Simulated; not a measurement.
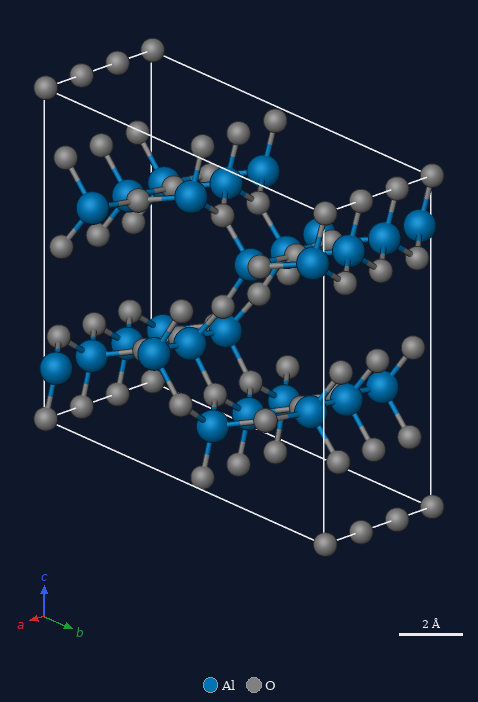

The structure as given in the input (ball-and-stick view of the cell of the calculation, seen slightly off an axis). An atom can appear more than once, as a periodic image. Near neighbours in the periodic cell (some may lie outside the picture): Al has 3 O at 1.69 to 1.84 Å; Al has 4 O at 1.68 to 1.84 Å; O has 3 Al at 1.81 to 1.84 Å; O has 2 Al at 1.68 to 1.69 Å.

**Single-point calculation, with input and output: Al$_{24}$O$_{35}$ (part 1 of 2)**

- system: Al$_{24}$O$_{35}$ (defect cell, 59 atoms in the cell)
- method: DFT PBE, scalar-relativistic, plane waves, PAW, spin-polarised

The structure derives from a Materials Project entry.

The input:
```yaml
crystal:
  lattice:
    - [0.0, 0.0, 9.359586]
    - [-9.227554, 0.0, -3.119862]
    - [4.613777, -9.563279, 0.0]
  atoms:
    - { symbol: Al, position: [0.03904945, 0.6168175173, 0.68266582] }
    - { symbol: Al, position: [0.5422695246, 0.1257085652, 0.6705256994] }
    - { symbol: Al, position: [0.8752438556, 0.1247394685, 0.6706630649] }
    - { symbol: Al, position: [0.3753342098, 0.6281545672, 0.6710796154] }
    - { symbol: Al, position: [0.7101218422, 0.6278860831, 0.6710110166] }
    - { symbol: Al, position: [0.2080942098, 0.1263322482, 0.6708841745] }
    - { symbol: Al, position: [0.9592616896, 0.3774463829, 0.3354791551] }
    - { symbol: Al, position: [0.4582754169, 0.8741877206, 0.32842565] }
    - { symbol: Al, position: [0.7912278658, 0.8735768269, 0.3286260813] }
    - { symbol: Al, position: [0.2929582633, 0.3785995674, 0.3289758009] }
    - { symbol: Al, position: [0.6263495827, 0.3784998778, 0.3288678459] }
    - { symbol: Al, position: [0.1249500187, 0.8745355787, 0.3287843297] }
    - { symbol: Al, position: [0.9860596786, 0.955453876, 0.830952013] }
    - { symbol: Al, position: [0.4846475033, 0.4538183753, 0.8255839461] }
    - { symbol: Al, position: [0.8231403158, 0.4572198286, 0.8247177351] }
    - { symbol: Al, position: [0.3178161962, 0.9562908164, 0.8304071725] }
    - { symbol: Al, position: [0.6521588712, 0.9560303804, 0.8304017904] }
    - { symbol: Al, position: [0.148538144, 0.4579778233, 0.8250265433] }
    - { symbol: Al, position: [0.6829702999, 0.0485919538, 0.1729587792] }
    - { symbol: Al, position: [0.1807721769, 0.5453314296, 0.1682503471] }
    - { symbol: Al, position: [0.5150575941, 0.5449503997, 0.1674972813] }
    - { symbol: Al, position: [0.01633406, 0.0487048923, 0.1735515101] }
    - { symbol: Al, position: [0.3497275098, 0.0487280848, 0.1729255737] }
    - { symbol: Al, position: [0.8496626909, 0.5449977859, 0.167955511] }
    - { symbol: O, position: [0.5046426111, 1.0145866505, 0.7756746774] }
    - { symbol: O, position: [0.839186488, 1.0148881912, 0.7767415619] }
    - { symbol: O, position: [0.3375538207, 0.5120540368, 0.771351901] }
    - { symbol: O, position: [0.6704991614, 0.5116912199, 0.7712103214] }
    - { symbol: O, position: [0.1718523437, 1.0172373807, 0.777340492] }
    - { symbol: O, position: [0.0021503384, 0.0058069742, 0.0029736413] }
    - { symbol: O, position: [0.5016446116, 0.5041782191, -0.0024903909] }
    - { symbol: O, position: [0.8407056804, 0.5050335419, -0.0028952953] }
    - { symbol: O, position: [0.3357281301, 0.0078186582, 0.0027000436] }
    - { symbol: O, position: [0.6689312934, 0.006590534, 0.0024794995] }
    - { symbol: O, position: [0.163532945, 0.5065274057, -0.0023890552] }
    - { symbol: O, position: [0.7545640923, 0.2642589778, 0.2804304593] }
    - { symbol: O, position: [0.2537513488, 0.7608477718, 0.2763437079] }
    - { symbol: O, position: [0.5866861918, 0.7602264148, 0.2757649725] }
    - { symbol: O, position: [0.0885549789, 0.2643392978, 0.2807050882] }
    - { symbol: O, position: [0.421682744, 0.2646340086, 0.2807293381] }
    - { symbol: O, position: [0.920459719, 0.7605807964, 0.2753038709] }
    - { symbol: O, position: [0.915040609, 0.7381999778, 0.7298899389] }
    - { symbol: O, position: [0.4126842402, 0.2379915806, 0.7225542401] }
    - { symbol: O, position: [0.7479429696, 0.2398228252, 0.7226036451] }
    - { symbol: O, position: [0.2440601298, 0.7387773345, 0.7299122546] }
    - { symbol: O, position: [0.5801879324, 0.740203881, 0.7268386113] }
    - { symbol: O, position: [0.0789051107, 0.2408162767, 0.7223506461] }
    - { symbol: O, position: [-0.0045041855, 0.4859760381, 0.2266319302] }
    - { symbol: O, position: [0.4951731049, -0.0146155034, 0.2234091115] }
    - { symbol: O, position: [0.8287230623, -0.0136635175, 0.2248212224] }
    - { symbol: O, position: [0.3265502647, 0.4810403363, 0.2166540995] }
    - { symbol: O, position: [0.6611136584, 0.4813078873, 0.2168248489] }
    - { symbol: O, position: [0.1623960541, -0.0139327146, 0.2242111769] }
    - { symbol: O, position: [-0.0033919851, 0.4893275721, 0.5106540044] }
    - { symbol: O, position: [0.501029457, 0.0011808112, 0.4992036065] }
    - { symbol: O, position: [0.8325950177, -0.0027837943, 0.5001206982] }
    - { symbol: O, position: [0.337383315, 0.514357278, 0.4973652798] }
    - { symbol: O, position: [0.6721652668, 0.5138082641, 0.4973671872] }
    - { symbol: O, position: [0.165935884, 3.11571e-05, 0.4999371463] }
magnetization:
  spin_polarized: true
basis:
  ecutwfc: 420
  fft_grid_basis: typed
kpoints:
  mp_grid: { grid: [2, 2, 1] }
hamiltonian:
  xc: pbe
  pseudopotentials: { kind: paw }
scf:
  occupations: { method: gaussian, width: 0.05 }
  n_extra_bands: 21
output:
  forces: true
  stress: false
  eigenvalues: true
  bader: false
  write_density: false
  volumetric_format: npy
  populations: true
  band_densities:
    - { e_range: [-2.25, -1.64] }
    - { e_range: [1.64, 2.25] }
    - { e_range: [-1.84, -1.62] }
  dos:
    e_range: [-30, 8]
    de: 0.02
    method: { smearing: { sigma: 0.03, scheme: gaussian } }
    projected: { site_lists: { Al: [Al], O: [O] } }
checkpoint:
  read: start.run
  write: ck
  compress: false
  write_wavefunctions: false
  write_every: 100000
```

Launch command:
```bash
dft run input.yaml --threads 4 --pin off --max-ram 10240MiB --backend cpu --events-out ev --progress --plain --runs-dir out
```

What the program printed:
```
Warning: checkpoint.read: spin seed differs: saved 6ee7bb6ac2bd…, current b3bb1005188f…; the loaded state replaces the seed-built initial guess (but the starting_ns of a DFT+U solve that opens without the state's occupation matrices), so the run may converge into the producing seed's basin, or, where the symmetry group that follows from this deck's starting moments and starting_ns does not hold the saved magnetisation, lose that magnetisation at its first build. Where atoms have moved since the state was saved, this difference can also decide whether moments are moved with them. A self-consistent run of this deck without the state starts from its starting moments and, under a DFT+U term, its starting_ns
scf.n_extra_bands = 21 over 141 filled bands (N_el = 282.0): the run solves 162 bands
Engine: dft, aarch64-unknown-linux-gnu
Pseudopotentials: kind: paw
Pseudopotential: Al, paw, valence charge 3, recommended cutoff 420 eV (normal), Al.paw
Pseudopotential: O, paw, valence charge 6, recommended cutoff 420 eV (normal), O.paw
Functional definition: PBE
  parameter kappa = 0.804
  parameter beta = 0.06672455060314922
  exchange = pbe_x(kappa = kappa, mu = beta*pi^2/3)
  correlation = pbe_c(beta = beta)
Crystal: 59 atoms, lattice volume = 825.943 Å³
Basis set: ecut = 420 eV, 16159 PW (Γ), exchange–correlation on 128×144×144 points (8 copies of the dense FFT grid, shifted against one another)
Bands: 162, of which v1, the nominal top of the filled ones, is band 141 counted from 1 (140 counted from 0)
Symmetry: 1 space group operations
Space group: P1 (ITA 1), of the structure as read, at distance tolerance 9.4e-5 Å
k-points: 4
Non-local potential: Al, projectors of the file, l = 0: 2, l = 1: 2, l = 2: 1
Non-local potential: O, projectors of the file, l = 0: 2, l = 1: 2, l = 2: 1
PAW form: soft (Blöchl's): semilocal exchange-correlation on the pseudo side does not see the compensation charge
PAW one-centre angular grid: Al, 110 points (default); XC on 64 Gauss nodes
PAW one-centre angular grid: O, 110 points (default); XC on 64 Gauss nodes
Initial density: read from a saved state, or passed on in memory by an earlier SCF of this step, an earlier step, the calling program or the single point that the run made first
Stability of the state it starts from, as read at its close in the collinear treatment: not read negative (Ritz values of 1 − χ₀K, real part plus size of imaginary part, from 0.77 to 0.79, by its mixing steps under no symmetry); its run was given moments
Initial wavefunctions: pseudopotential atomic-orbital guess
Functional: x = pbe(κ = 0.804, μ = 0.2195149727645171), c = pbe(β = 0.06672455060314922)
iter 1 solved again at ethr=1.87e-7 eV; its pass at ethr=3.10e-3 eV (dr2=5.27e-4 eV) is discarded
SCF iter   1: F=—  HF=-32840.940481 eV  |F-HF|=—  |Δ(HF+E_count)|=         —  Δρ=5.08e-7 (↑5.08e-7 ↓4.98e-7)  dr2=5.74e-9  dr2_m=1.54e-10  M=0.000 μB ∫|m|=0.000 μB  β_m=0.30  ethr=1.87e-7  ⟨swp⟩=3.5  Hψ=9422  notcnv=0
eigensolver tolerance schedule: the retry pair's looser diagonalisation over-reported the residual by 91893.40 of it (diagonalisation noise at an unbounded share of the residual, at the tolerance the schedule requests for it); recorded, not acted on — ethr = c·dr2/N_el stays at c = 1.0e-1
preconditioner: auto → Resta (q_TF=auto, 2.281 Å⁻¹)  ε∞=3.8  [insulator: Δε(μ)=3.302 eV  Ē_g=13.009 eV  σ=0.050 eV  W_gap=1.00  n_scr=166 (ndim 8)  ℏωp=21.7 eV  f_vac=0.137  D(μ)=0.00/eV (n_scr^D=0)  ε∞_Penn≈3.8]
spin=Collinear: Resta preconditioning applied to the charge; magnetization (m = ρ↑ − ρ↓) channel mixes plain (no charge-response kernel on spin).
SCF iter   2: F=—  HF=-32840.940460 eV  |F-HF|=—  |Δ(HF+E_count)|=   2.11e-5  Δρ=3.03e-7 (↑3.03e-7 ↓2.76e-7)  dr2=2.04e-9  dr2_m=9.60e-11  M=0.000 μB ∫|m|=0.000 μB  β_m=0.30  ethr=2.04e-12  ⟨swp⟩=10.2  Hψ=6312  notcnv=0
SCF iter   3: F=-32840.940460 eV  HF=-32840.940460 eV  |F-HF|=1.16e-10  |Δ(HF+E_count)|=  2.47e-10  Δρ=1.58e-7 (↑1.58e-7 ↓1.40e-7)  dr2=5.34e-10  dr2_m=6.42e-11  M=0.000 μB ∫|m|=0.000 μB  ethr=1.00e-12  ⟨swp⟩=1.0  Hψ=3483  notcnv=0
SCF 1 converged in 3 iterations: F = -32840.940460 eV  dr2 = 5.34e-10
  greatest PAW one-centre occupation: 0.861 electrons in one spin orbital (limit 2), on the O atom at site 53 (counted from 0), in its partial waves of l = 0
SCF converged after 3 iterations
Magnetization: 0.0000 μB (141.0000 up, 141.0000 down)
Absolute magnetization: 0.0000 μB (∫|ρ↑−ρ↓|, with the PAW one-centre terms)
Spin contamination: 0.0000 ħ² per cell (⟨S²⟩ above its minimum at these occupations)
Per-site moments (μB) at R_I (Å): [(1.972374290881696e-8, 0.6966914071223818), (2.4797010862465464e-8, 0.6918437993628112), (4.650432883814598e-8, 0.6917207888721904), (2.094761722408243e-8, 0.6929072432634649), (2.0798394111786593e-8, 0.6928111920094389), (2.4845321494263916e-8, 0.6920355451994533), (-2.9598911216576995e-9, 0.6971985086736894), (9.895106427791806e-10, 0.6920578954264809), (1.0565473203277667e-9, 0.6917250909550581), (5.527650757244934e-10, 0.6926673147430193), (6.056102121203703e-10, 0.6925399649287666), (6.946707011626533e-10, 0.692066928184475), (2.0014130987496803e-8, 0.6920453163734318), (-5.913180453463659e-9, 0.6916285507791552), (-2.156178713035713e-8, 0.6955839536563218), (2.1704873987678917e-8, 0.6923315394105157), (-1.5815253234361085e-9, 0.6921238651941413), (-1.6297596192396544e-8, 0.6958274127987006), (1.1252307806001806e-9, 0.6923611989609582), (-3.653384236760829e-9, 0.6962414710639688), (5.326768646701319e-10, 0.6913797512951269), (7.880699523403291e-10, 0.6919800563539635), (7.667339593970769e-10, 0.6922739986370473), (-3.728724675471261e-9, 0.6960446232042375), (1.80828723280035e-9, 0.7485325954186156), (1.5219217059855496e-8, 0.7480259433733211), (2.438430989682721e-7, 0.7462319008775202), (2.419254184043764e-7, 0.7462655503019069), (1.0637552197414737e-8, 0.7470702934833975), (4.2733576892217014e-8, 0.6919800563539635), (3.660492239808255e-8, 0.6913797512951269), (3.897859937221779e-7, 0.6955839536563218), (4.720777559469973e-8, 0.6922739986370473), (3.0618896654101544e-8, 0.6921238651941413), (3.8968131474440303e-7, 0.6958274127987006), (-3.1580817051098415e-8, 0.7481006015710479), (-3.288755073343312e-8, 0.7480612198617047), (-3.774082183849389e-8, 0.7474173393338792), (-3.32413495713826e-8, 0.7477874008309026), (-3.391985651369882e-8, 0.7490712038474402), (-3.483363428620632e-8, 0.747765300888034), (-9.518609628832347e-7, 0.7494654922049295), (-2.7734572876514487e-8, 0.7458923984054705), (-9.75273521923523e-7, 0.7505059153169895), (-9.534474257974241e-7, 0.7500280694536564), (-1.8902560719722022e-8, 0.7461904620886989), (-9.691625245469556e-7, 0.7500442650550019), (-1.9146625934857048e-8, 0.7543837244101085), (-3.6204366894082116e-8, 0.7482674537818914), (-3.948618419383609e-8, 0.7486784956346461), (-3.240199628728562e-8, 0.7488552868035568), (-3.2434393826536094e-8, 0.7489047133049639), (-4.117800691505879e-8, 0.7476603753936881), (4.025502100680341e-7, 0.6966914071223818), (3.999442719461255e-8, 0.6918437993628112), (5.5178644416910695e-8, 0.6917207888721904), (4.539773168416257e-8, 0.6926673147430193), (4.558866801623661e-8, 0.6925399649287666), (4.260213056230205e-8, 0.6920355451994533)]
Free energy (F): -32840.940460 eV
Harris-Foulkes:  -32840.940460 eV  (|F-HF|=1.16e-10)
Internal energy: -32840.940460 eV  (E = F + TS)
E sigma→0 (E₀):  -32840.940460 eV
Fermi energy:    4.835127 eV
--- Per-component energies (eV) ---
  E_band       = -1101.752961
  E_kinetic    = 6809.371111
  E_local      = -17845.176361  (includes V_loc(G=0)·N_el)
  E_nonlocal   = 1914.787689
  E_hartree    = 6703.382254
  E_xc         = -3560.978907
  E_vxc        = -4020.755954  (∫ρ·V_xc dr)
  E_paw        = -16775.952106  (= ΣΔE_a)
  E_vpaw       = -1366.829412  (= ΣTr[D̂ρ^β])
  E_aug_tail   = 0.088423  (compensation charges beyond the density's cutoff)
  E_ewald      = -10086.462563
  E_smearing   = -0.000000  (= −TS)
  E_closure    = -0.000000  (closes the sum)
  Σ components = -32840.940460   (vs F -32840.940460, Δ=0.00e0)
```

The run behind this (59 atoms in its input, 3 SCF iterations) took 54 s (wall time) on 4 threads of Arm Neoverse N1, with a peak memory of 3 GiB. The host was shared with other jobs. The program was a development build.
